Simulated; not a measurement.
**Co (P6_3/mmc): relaxation of cell and ions from a Python script**

A script is to give a relaxation of cell and ions; the system is Co (P6_3/mmc).

All numbers are computed with an electronic-structure code, driven from Python. Level of theory: DFT LDA, plane waves, PAW.

### Step 1. The system

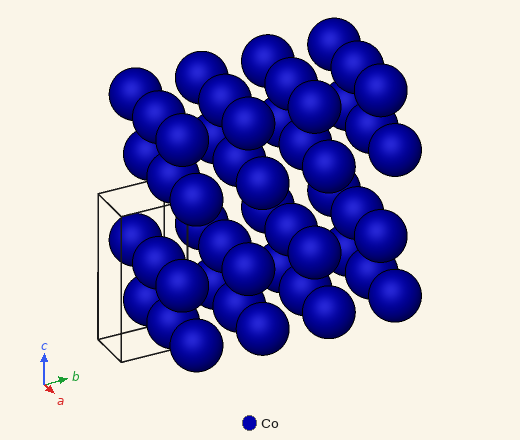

The structure that the script starts from, seen slightly off an axis (cobalt blue). 3×4×2 cells are drawn. Atoms on cell faces are repeated.

No structure file is read: the coordinates are typed or built in the script.

### Step 2. The code

Contents of co_vcrelax.py:

```python
import warnings

import dft as az
from ase import Atoms
from ase.data import atomic_numbers
from ase.io import write
from ase.neighborlist import neighbor_list
import matplotlib.pyplot as plt
import numpy as np
import spglib

XC = 'LDA'
K_SPACING = 0.2
FMAX = 0.03

def edges_and_angles(cell):
    cell = np.asarray(cell)
    a, b, c = np.linalg.norm(cell, axis=1)
    cosines = cell[1] @ cell[2] / (b * c), cell[0] @ cell[2] / (a * c), cell[0] @ cell[1] / (a * b)
    return (a, b, c, *np.degrees(np.arccos(cosines)))

warnings.simplefilter('ignore', az.DeckWarning)

lattice = az.Lattice.of(
    [2.5074, 0.0, 0.0],
    [-1.2537, 2.171472, 0.0],
    [0.0, 0.0, 4.0699],
)
sites = [
    ('Co', [1 / 3, 2 / 3, 0.25], 2.5),
    ('Co', [2 / 3, 1 / 3, 0.75], -2.5),
]
crystal = az.Crystal(lattice=lattice)
for symbol, position, moment in sites:
    crystal = crystal.atom(symbol, position, moment=moment or None)

job = (
    crystal.calculation()
    .functional(XC)
    .spin('collinear')
    .pseudopotentials('paw')
    .kpoints(spacing=K_SPACING)
    .basis(41 * az.Ry)
    .occupations(az.OccupationsMethod.FERMI_DIRAC, width=150 * az.meV)
    .relax(force_tolerance=FMAX, fix_cell=['angles'])
)
steps = []


def collect(event):
    if event['event'] == 'relax_step':
        steps.append(event['data'])


out = job.session().plan().execute(on_event=collect)
data = out.report
for s in steps:
    flag = '' if s['accepted'] else '  (rejected)'
    print('step %2d  E = %.5f eV  largest force component = %.4f eV/A%s' % (s['step'], s['lagrangian_ev'], s['allowed_force_max_ev_ang'], flag))

first, last = steps[0], steps[-1]
symbols = [site.symbol for site in out.lattice.sites]
print(f'energy gained {first["lagrangian_ev"] - last["lagrangian_ev"]:.4f} eV in {len(steps) - 1} steps')
for label, vectors in (('before', first['cell_ang']), ('after', out.lattice.cell_ang)):
    print(label, 'a b c (A) {:.4f} {:.4f} {:.4f}  angles {:.2f} {:.2f} {:.2f}'.format(*edges_and_angles(vectors)), f' V = {abs(np.linalg.det(vectors)):.3f} A^3')
print('final stress xx yy zz (GPa, compression positive):', np.round(np.diag(data['stress_gpa']), 3) + 0.0)

fractions = [site.position_frac for site in out.lattice.sites]
numbers = [atomic_numbers[s] for s in symbols]
for tolerance in (1e-3, 1e-2, 1e-1):
    print(f'space group at {tolerance} A:', spglib.get_spacegroup((out.lattice.cell_ang, fractions, numbers), symprec=tolerance))

relaxed = Atoms(symbols, positions=[site.position_ang for site in out.lattice.sites], cell=out.lattice.cell_ang, pbc=True)
write('relaxed.cif', relaxed, format='cif')

final = Atoms(symbols, positions=last['positions_ang'], cell=out.lattice.cell_ang, pbc=True)
i, j, d = neighbor_list('ijd', final, 4.5)
print('neighbours within 1.2 times the shortest distance of each atom (A)')
for atom in range(len(final)):
    near = [m for m in np.argsort(d) if i[m] == atom]
    shell = [m for m in near if d[m] < 1.2 * d[near[0]]]
    print(f'{symbols[atom]}{atom} ({len(shell)}):', ', '.join(f'{symbols[j[m]]} {d[m]:.3f}' for m in shell))

fig, (top, bottom) = plt.subplots(2, 1, sharex=True, figsize=(4.5, 4))
top.plot([s['lagrangian_ev'] - last['lagrangian_ev'] for s in steps], 'o-')
top.set_ylabel('E - E(final) (eV)')
bottom.semilogy([max(s['allowed_force_max_ev_ang'], 1e-6) for s in steps], 's-')
bottom.set(xlabel='step', ylabel='largest force (eV/A)')
fig.tight_layout()
fig.savefig('relax.png', dpi=100)

energy = data['free_energy_ev']
print('F of the Co cell: {:.6f} eV = {:.6f} Ry = {:.6f} Ha'.format(energy, energy / 13.605693, energy / 27.211386))
print('Fermi level {:.4f} eV, {} k-points, {} symmetry operations'.format(data['fermi_energy_ev'], data['n_kpoints'], data['n_symmetry_ops']))
```

### Step 3. The input behind the calls

The engine receives this input:

```yaml
crystal:
  lattice:
    - [2.5074, 0.0, 0.0]
    - [-1.2537, 2.171472, 0.0]
    - [0.0, 0.0, 4.0699]
  atoms:
    - { symbol: Co, position: [0.3333333333333333, 0.6666666666666666, 0.25], spin: 2.5 }
    - { symbol: Co, position: [0.6666666666666666, 0.3333333333333333, 0.75], spin: -2.5 }
basis:
  ecutwfc: 557.833418042754
kpoints:
  mp_grid:
    kspacing: 0.2
hamiltonian:
  xc: lda
  pseudopotentials:
    kind: paw
magnetization:
  spin_polarized: true
scf:
  occupations:
    method: fermi_dirac
    width: 0.15
relax:
  f_tol: 0.03
  cell:
    fix: [angles]
```

### Step 4. Running it

On the command line:

```console
python co_vcrelax.py
```

Standard output:

```text
RunWarning: the starting moments were not kept: 1 of 2 ended reversed and 1 kept their direction, counting a site from 0.1 μB. The largest reversed, site 1 (counted from 0, in the order of the report's site_moments_mub), started with -2.5 μB and closes at +1.6e0 μB in its sphere. The starting moments cancel, and the [...]
step  1  E = -10125.45440 eV  largest force component = 0.0000 eV/A
step  2  E = -10125.58214 eV  largest force component = 0.0000 eV/A
step  3  E = -10125.61537 eV  largest force component = 0.0000 eV/A
step  4  E = -10125.61665 eV  largest force component = 0.0000 eV/A
step  5  E = -10125.61666 eV  largest force component = 0.0000 eV/A
step  6  E = -10125.61597 eV  largest force component = 0.0000 eV/A
energy gained 0.1616 eV in 5 steps
before a b c (A) 2.5074 2.5074 4.0699  angles 90.00 90.00 120.00  V = 22.160 A^3
after a b c (A) 2.4260 2.4260 3.9132  angles 90.00 90.00 120.00  V = 19.945 A^3
final stress xx yy zz (GPa, compression positive): [0.04 0.04 0.03]
space group at 0.001 A: P6_3/mmc (194)
space group at 0.01 A: P6_3/mmc (194)
space group at 0.1 A: P6_3/mmc (194)
neighbours within 1.2 times the shortest distance of each atom (A)
Co0 (12): Co 2.406, Co 2.406, Co 2.406, Co 2.406, Co 2.406, Co 2.406, Co 2.426, Co 2.426, Co 2.426, Co 2.426, Co 2.426, Co 2.426
Co1 (12): Co 2.406, Co 2.406, Co 2.406, Co 2.406, Co 2.406, Co 2.406, Co 2.426, Co 2.426, Co 2.426, Co 2.426, Co 2.426, Co 2.426
F of the Co cell: -10125.615969 eV = -744.219054 Ry = -372.109527 Ha
Fermi level 20.2043 eV, 320 k-points, 4 symmetry operations
```

(Warnings from the package without file and line, shortened, repeats left out.)

Wall time 5.8 min (1 thread of Arm Neoverse V2, shared host); peak memory 0.9 GiB.

File relaxed.cif afterwards:

```cif
data_image0
_chemical_formula_structural       Co2
_chemical_formula_sum              "Co2"
_cell_length_a       2.425958546708183
_cell_length_b       2.425958546708183
_cell_length_c       3.913188430563502
_cell_angle_alpha    90.0
_cell_angle_beta     90.0
_cell_angle_gamma    120.00000000000001

_space_group_name_H-M_alt    "P 1"
_space_group_IT_number       1

loop_
  _space_group_symop_operation_xyz
  'x, y, z'

loop_
  _atom_site_type_symbol
  _atom_site_label
  _atom_site_symmetry_multiplicity
  _atom_site_fract_x
  _atom_site_fract_y
  _atom_site_fract_z
  _atom_site_occupancy
  Co  Co1       1.0  0.3333333945910569  0.666666605408943  0.24999999999999997  1.0000
  Co  Co2       1.0  0.6666666054089432  0.33333339459105693  0.7499999999999999  1.0000
```

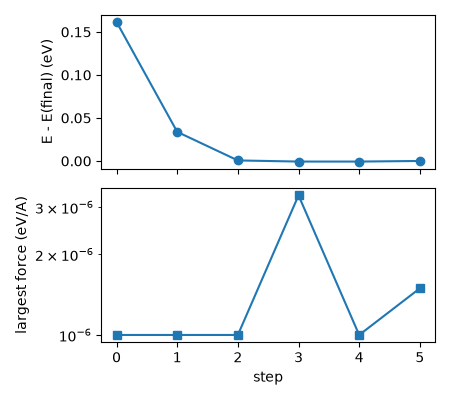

relax.png, as the script drew it.

### Step 5. The run's own record

The report of the run holds:

| item | value |
| --- | --- |
| SCF cycles in all | 69 |
| k-points solved | 320 |
| plane waves | 603 |
| bands | 24 |
| valence electrons | 34 |
| free energy (eV) | -10125.61597 |
| Fermi level (eV) | 20.204 |
| pressure (GPa; positive when compressed) | 0.04 |

### Step 6. How the relaxation went

The steps of the relaxation:

| step | E - E(step 1) (eV/cell) | largest force component (eV/Å) | pressure (GPa) | volume (Å³) |
| --- | --- | --- | --- | --- |
| 1 | 0.0000 | 0.0000 | -21.32 | 22.16 |
| 2 | -0.1277 | 0.0000 | -10.82 | 20.91 |
| 3 | -0.1610 | 0.0000 | 2.36 | 19.76 |
| 4 | -0.1622 | 0.0000 | -0.17 | 19.96 |
| 5 | -0.1623 | 0.0000 | 0.00 | 19.94 |
| 6 | -0.1616 | 0.0000 | 0.04 | 19.94 |

Step 1 is the start. Step 6 repeats the geometry before it on a plane-wave basis chosen anew for that cell, so its energy need not be comparable with the rows above.

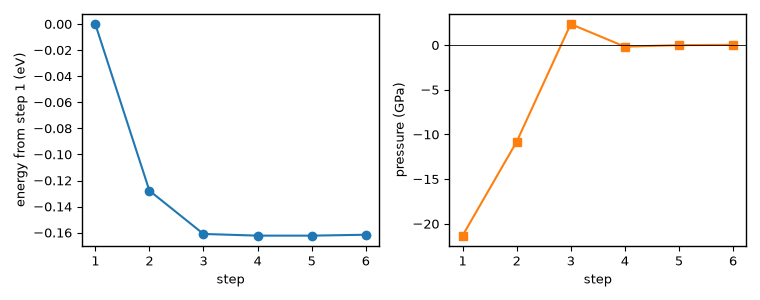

Energy and pressure along the relaxation.

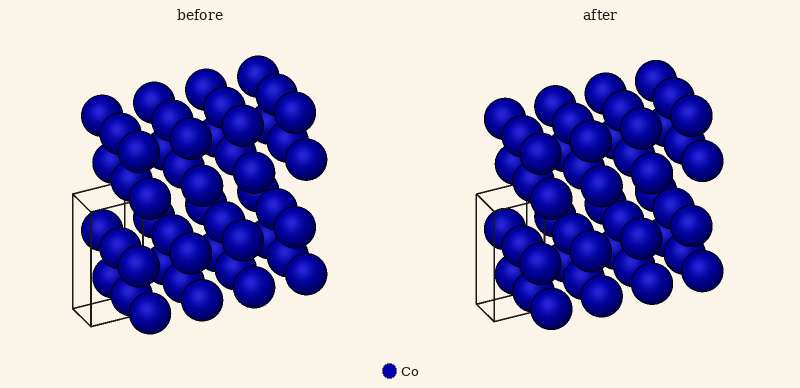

Before and after, at one scale.

|  | before | after | change |
| --- | --- | --- | --- |
| a (Å) | 2.507 | 2.426 | -3.2 % |
| b (Å) | 2.507 | 2.426 | -3.2 % |
| c (Å) | 4.070 | 3.913 | -3.9 % |
| volume (Å³/atom) | 11.08 | 9.97 | -10.0 % |
| shortest distance (Å) | 2.497 | 2.406 | -3.6 % |
| space group (0.01 Å) | P6_3/mmc | P6_3/mmc | same |

### Step 7. Summary of results

```
                                         quantity                                                                       value
                                      free energy                                         -10125.6160 eV (-5062.8080 eV/atom)
                           moment, net / absolute                                                     2.79 / 2.96 μB per cell
                          moves of the relaxation                                                                           4
energy gained (ahead of the last change of basis)                                                               81.1 meV/atom
                     last largest force component                                                                 0.0000 eV/Å
                        relaxed conventional cell  a = 2.426 Å, b = 2.426 Å, c = 3.913 Å, α = 90.00°, β = 90.00°, γ = 120.00°
                           space group at the end                                                                    P6_3/mmc
```

Over 4 moves the cell shrank by 10.0 % in volume, and the space group stayed P6_3/mmc. Notes:
- The SCF didn't keep the moments it started from (some shrank, vanished or turned); what is printed is the state reached.
- Forces vanish by symmetry, so the ions can't move, and the end may be a saddle.
- An absolute Fermi energy rests on an arbitrary zero of the periodic potential and has no direct meaning.
- Energies along a relaxation are free energies. Rows at an unchanged volume are solved on a plane-wave basis chosen afresh for that cell, so the energy jumps there and such rows are no steps of the walk.
- A Fermi-Dirac width this large means warm electrons, whose thermal share enters the free energy. The starting moments were not kept in at least one run, so it stands on a weaker or other magnetic state than the one typed.
